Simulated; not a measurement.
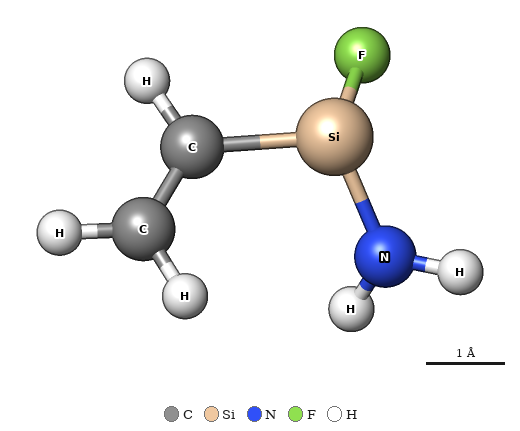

Fig. 1: The structure as given in the input (ball-and-stick view, seen at a tilt). Bond lengths as drawn: C–C 1.33 Å, C–H 1.09 Å, C–Si 1.85 Å, F–Si 1.61 Å, H–N 1.01 Å and N–Si 1.70 Å.

## Run report: C2H5FNSi, single-point calculation

System: C2H5FNSi, multiplicity 2, SMILES C=C[Si](N)F.
Method: UKS B2PLYP (frozen core)/def2-TZVPP.

The geometry comes from this level: PBE0-D4/def2-TZVP.

Input:
```yaml
crystal:
  periodic: [false, false, false]
  atoms:
    - {symbol: C, position_ang: [-0.738328, 1.181180, -0.941933]}
    - {symbol: C, position_ang: [-0.674199, -0.150418, -0.916980]}
    - {symbol: Si, position_ang: [0.665958, -1.076581, -0.046202]}
    - {symbol: N, position_ang: [1.160306, -0.187034, 1.316747]}
    - {symbol: F, position_ang: [0.086702, -2.544310, 0.286282]}
    - {symbol: H, position_ang: [-1.512538, 1.711641, -1.489140]}
    - {symbol: H, position_ang: [-0.013912, 1.795413, -0.414643]}
    - {symbol: H, position_ang: [-1.408315, -0.721518, -1.482216]}
    - {symbol: H, position_ang: [2.016613, -0.382512, 1.806147]}
    - {symbol: H, position_ang: [0.500911, 0.322940, 1.884938]}
basis:
  gaussian: {orbitals: def2-TZVPP}
magnetization: {spin_polarized: true, initial_magnetization: 1}
hamiltonian: {xc: {name: B2PLYP}}
```

Hardware: 4 CPU threads, shared host.

The program's output:
```
Functional definition: B2PLYP
  name "B2PLYP"
  cite "Grimme, J. Chem. Phys. 124, 034108 (2006) doi:10.1063/1.2148954"
  cite "Becke, Phys. Rev. A 38, 3098 (1988) doi:10.1103/PhysRevA.38.3098"
  cite "Lee, Yang & Parr, Phys. Rev. B 37, 785 (1988) doi:10.1103/PhysRevB.37.785"
  parameter a = 0.53
  parameter c = 0.27
  exchange = (1 - a)*b88_x + a*exact_x
  correlation = (1 - c)*lyp_c + c*(mp2_os + mp2_ss)
1413 factors; integrals over basis functions are off by at most 9.3e-4 eV
mean field evaluation 1: about -14218.1873 eV, gradient 4.8e1 eV
mean field evaluation 2: about -14218.3293 eV, gradient 4.8e1 eV
mean field evaluation 4: about -14228.0278 eV, gradient 2.9e0 eV
mean field evaluation 8: about -14228.1727 eV, gradient 7.3e-1 eV
mean field evaluation 16: about -14228.1817 eV, gradient 4.9e-3 eV
mean field -14228.18168086 eV, -522.8760325638 hartree, gradient 7.6e-6 eV, S^2 0.758516; 0 other end points of the search recorded, 0 dependent functions left out
9 core orbitals not correlated: weight in the atoms' cores, before any rotation towards them, 1.000 or more for the frozen orbitals, at most 0.000 for the correlated occupied ones
reference -14228.18184585 eV, -522.8760386270 hartree; 15, 14 occupied and 212, 213 virtual orbitals, 1413 factors
second order -28.90927085 eV of doubles, -0.00000000 eV of singles
Total energy: -14235.98734898 eV, -523.1628855763 hartree
```

Results in brief:

```tsv
quantity	value
outcome	converged
total energy	−14235.9873 eV
mean-field energy	−14228.1818 eV
⟨S²⟩	0.759
SCF solution under orbital rotations	stable
wall time	7 s (CPU time 25 s)
peak memory	0.72 GiB
```

Hardware: 4 threads of Arm Neoverse V2. The machine was shared with other jobs. The program was a development build.
